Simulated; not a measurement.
# Electron bands of VSe₂ by spin

A single layer of VSe₂ with a hexagonal cell, 3.1 Å from its lowest to its highest nuclei, with a = 3.355 Å in the plane. Calculated with the PBEsol functional (a plane-wave cutoff of 420 eV and 18 × 18 × 1 k-points). The cell of 3 atoms carries a moment of 0.53 μB. Zero is the Fermi level, the same for both spins.

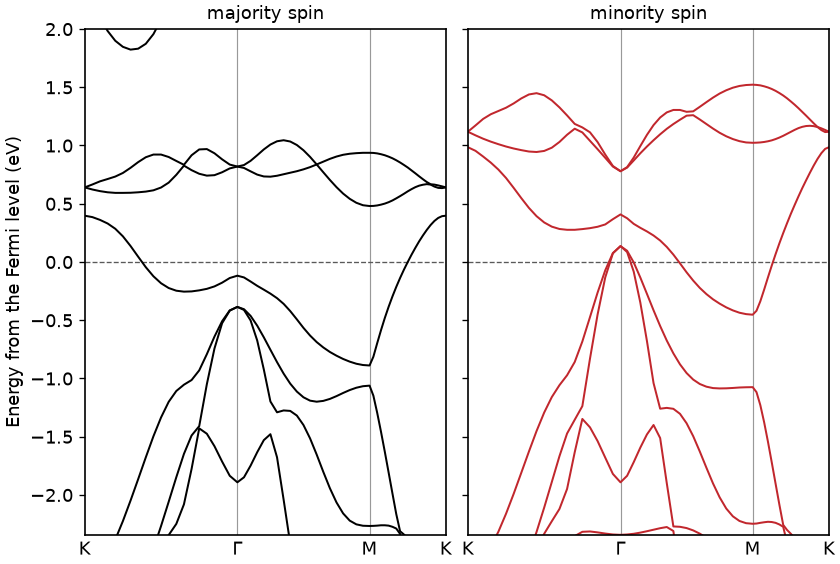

One majority band crosses the Fermi level. Three minority bands cross the Fermi level. The bands are those of this one magnetic state; whether another order of the moments lies lower isn't tested here. Spin–orbit coupling isn't included.

The run (SCF, bands and DOS, PBEsol, spin-polarised, VSe2, 3 atoms, k-mesh 18×18×1, cutoff 420 eV) took 14 s on 4 threads of Arm Neoverse V1, shared host.
